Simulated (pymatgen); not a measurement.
# Simulated X-ray powder pattern of BaRuO₃

BaRuO₃ (space group P6₃/mmc, No. 194), a = 5.799 Å and c = 14.253 Å (computed by DFT). What is shown is a simulation from the crystal structure: Cu Kα₁ radiation (1.5406 Å), from 5° to 50°, kinematic theory, the atoms at rest. Lines under 1 % of the strongest are left out.

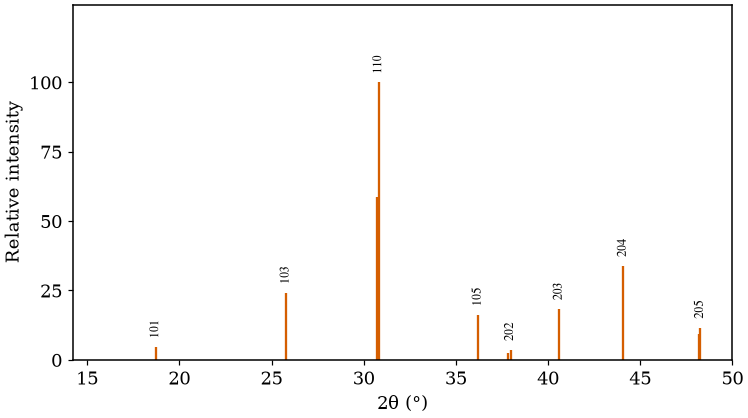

The strongest line is (110) at 2θ = 30.82°, which by Bragg's law belongs to a spacing of 2.899 Å. The next strongest, (104) at 30.74°, reaches 59 % of it. Towards low angles the pattern ends with (101) at 18.72°, from planes 4.736 Å apart. (104) and (110) lie only 0.07° apart near 30.7°, so a laboratory diffractometer would show them as one peak.

The nine strongest lines:

| 2θ (°) | d (Å) | hkl | planes | relative intensity |
| --- | --- | --- | --- | --- |
| 18.72 | 4.736 | 101 | 12 | 5 |
| 25.79 | 3.451 | 103 | 12 | 24 |
| 30.74 | 2.906 | 104 | 12 | 59 |
| 30.82 | 2.899 | 110 | 6 | 100 |
| 36.20 | 2.479 | 105 | 12 | 16 |
| 40.61 | 2.220 | 203 | 12 | 18 |
| 44.09 | 2.053 | 204 | 12 | 34 |
| 48.19 | 1.887 | 107 | 12 | 9 |
| 48.26 | 1.884 | 205 | 12 | 12 |

Cost of the run (pymatgen, X-ray powder pattern, BaRuO3): 1.2 s of wall time on 1 thread of Arm Neoverse V2, shared host.
